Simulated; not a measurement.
# Optical absorption of BaTiO₃ by LDA, r²SCAN and PBE

BaTiO₃ (space group P4mm, No. 99), with a = 4.000 Å and c = 4.018 Å. The same cell was run with LDA, r²SCAN and PBE on 6 × 6 × 6 k-points, for independent particles. The plot shows ε₂ for a field along the optic axis.

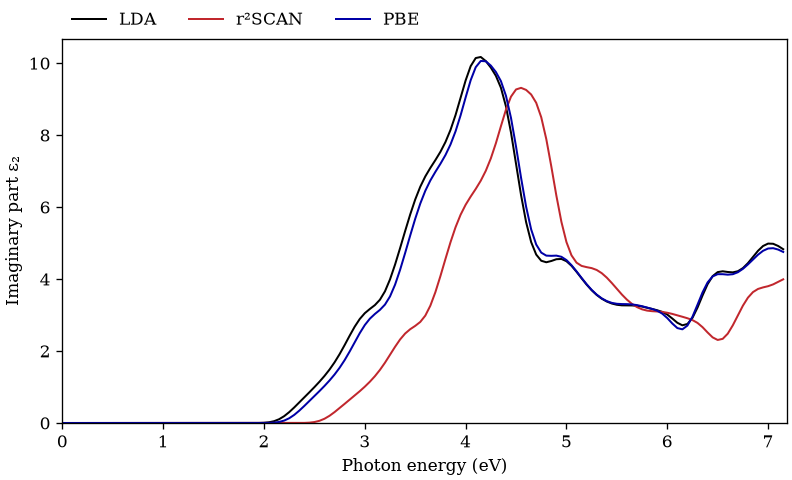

| functional | smallest vertical gap (eV) | ε∞, field along the optic axis | one peak of ε₂ (eV) |
| --- | --- | --- | --- |
| LDA | 2.00 | 6.64 | 4.1 |
| r²SCAN | 2.44 | 5.79 | 4.5 |
| PBE | 2.09 | 6.47 | 4.2 |

r²SCAN opens the widest vertical gap, 2.44 eV, 0.44 eV more than LDA, and has the lowest ε∞. Moved up by 0.40 eV, the curve of LDA stays within 9 % of the tallest peak from that of r²SCAN. Small bumps can be left over from the k-mesh. Excitons are missing, so measured absorption is stronger near its onset. Local fields are left out. With LDA the smallest gap of all, 1.75 eV on the mesh, is indirect; the weak absorption that sets in there needs phonons and is missing here. All of these functionals as a rule give too small a gap.

Unless a measurement is named, the values are calculated.

What the underlying runs cost (SCF and optical response, BaTiO3, 5 atoms, k-mesh 6×6×6, dense mesh 6×6×6), all on 4 threads of Intel Xeon Platinum 8559C (Emerald Rapids), shared host:

| level | cutoff | wall time |
| --- | --- | --- |
| PBE | 420 eV | 19 s |
| LDA | 420 eV | 19 s |
| r2SCAN | 500 eV | 26 s |
